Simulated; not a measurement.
## Single-point calculation of CH4ClOSi (charge +1)

- system: CH4ClOSi, charge +1
- method: RKS r2SCAN-d4/aug-cc-pVDZ

The geometry comes from this level: PBE0-D4/def2-TZVP. Figures and captions count atoms from 1; the log counts them from 0 in places.

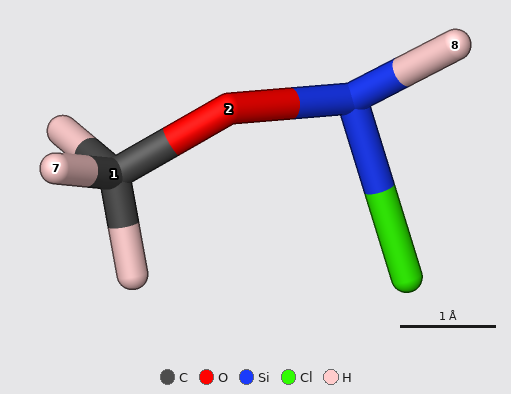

Figure 1. The structure as given in the input (stick view, seen at a tilt; atoms are numbered from 1 in the order of the input).

## The input
```yaml
crystal:
  periodic: [false, false, false]
  atoms:
    - {symbol: C, position_ang: [-0.499482, 0.301463, 1.044477]}
    - {symbol: O, position_ang: [-0.153821, 0.650727, -0.279726]}
    - {symbol: Si, position_ang: [0.172814, -0.375293, -1.505242]}
    - {symbol: Cl, position_ang: [1.587132, -1.768901, -0.926296]}
    - {symbol: H, position_ang: [-1.465705, -0.210951, 1.076835]}
    - {symbol: H, position_ang: [0.260800, -0.344673, 1.492042]}
    - {symbol: H, position_ang: [-0.570031, 1.222055, 1.624355]}
    - {symbol: H, position_ang: [0.760394, 0.468472, -2.582144]}
basis:
  gaussian: {orbitals: aug-cc-pVDZ}
total_charge: 1
hamiltonian: {xc: {name: r2SCAN}, dispersion: d4}
accuracy: high
output: {forces: true}
```

Run as:
```bash
dft run in.yaml --threads 4 --pin off --events-out ev --progress --plain --max-ram 10444MiB
```

## Log
```
Functional definition: r2SCAN
  name "r2SCAN"
  cite "Furness, Kaplan, Ning, Perdew & Sun, J. Phys. Chem. Lett. 11, 8208 (2020) doi:10.1021/acs.jpclett.0c02405"
  cite "Furness, Kaplan, Ning, Perdew & Sun, J. Phys. Chem. Lett. 11, 9248 (2020) doi:10.1021/acs.jpclett.0c03077"
  parent r2scan
  parameter k0 = 0.174
  parameter k1 = 0.065
  parameter a1 = 4.9479
  exchange = r2scan_x(k0 = k0, k1 = k1, a1 = a1)
  correlation = r2scan_c
2761 factors; integrals over basis functions are off by at most 3.8e-9 eV
mean field evaluation 1: about -23523.3430 eV, gradient 8.4e1 eV
mean field evaluation 2: about -23386.9688 eV, gradient 2.1e2 eV
mean field evaluation 4: about -23537.1109 eV, gradient 3.0e1 eV
mean field evaluation 8: about -23539.1633 eV, gradient 1.7e-1 eV
mean field evaluation 16: about -23539.1585 eV, gradient 4.1e-5 eV
mean field -23539.15854818 eV, -865.0481212310 hartree, gradient 3.0e-8 eV, S^2 0.000000; 0 other end points of the search recorded, 0 dependent functions left out
the calculation of the forces begins
reference -23539.15855204 eV, -865.0481213726 hartree; 24, 24 occupied and 112, 112 virtual orbitals, 2761 factors
Total energy: -23539.19366401 eV, -865.0494117137 hartree
Atom 0 at    -0.499482     0.301463     1.044477 Å, force    -0.050669    -0.186384     1.472254 eV/Å
Atom 1 at    -0.153821     0.650727    -0.279726 Å, force    -1.032921    -0.423525    -1.188061 eV/Å
Atom 2 at     0.172814    -0.375293    -1.505242 Å, force     3.070100     0.611329     0.893720 eV/Å
Atom 3 at     1.587132    -1.768901    -0.926296 Å, force    -1.228028     0.056465    -0.448437 eV/Å
Atom 4 at    -1.465705    -0.210951     1.076835 Å, force    -0.170690     0.065981    -0.071476 eV/Å
Atom 5 at     0.260800    -0.344673     1.492042 Å, force     0.170205    -0.117998    -0.028034 eV/Å
Atom 6 at    -0.570031     1.222055     1.624355 Å, force    -0.051633     0.229686    -0.040560 eV/Å
Atom 7 at     0.760394     0.468472    -2.582144 Å, force    -0.706363    -0.235553    -0.589407 eV/Å
Dipole moment:    -0.491773     0.098426    -0.251784 e Å
```

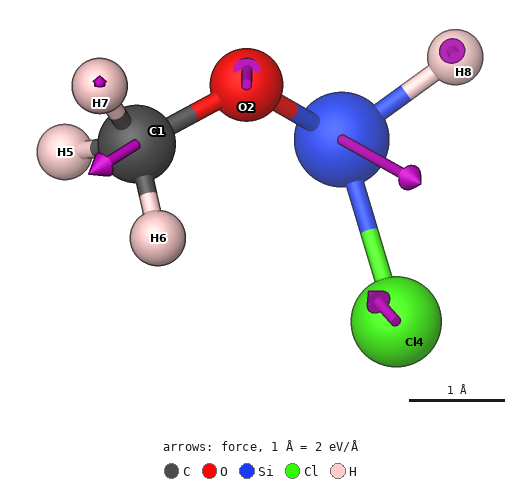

Figure 2. Forces on the atoms as pink arrows (ball-and-stick view, seen at a tilt; atoms are numbered from 1 in the order of the input); the smallest are left out. The largest act on Si3 (3.26 eV/Å); O2 (1.63 eV/Å); C1 (1.48 eV/Å); Cl4 (1.31 eV/Å). The geometry is not a stationary point of this energy.

## Results in brief

| quantity | value |
| --- | --- |
| outcome | converged |
| total energy | −23539.1937 eV |
| mean-field energy | −23539.1586 eV |
| dispersion energy | −0.0351 eV |
| SCF solution under orbital rotations | stable |
| largest force (length of the vector) | 3.255 eV/Å |
| hardware | 4 threads of Arm Neoverse V1, 23 GiB of memory available, shared host |
| wall time | 10 s (CPU time 37 s) |
| peak memory | 0.56 GiB |
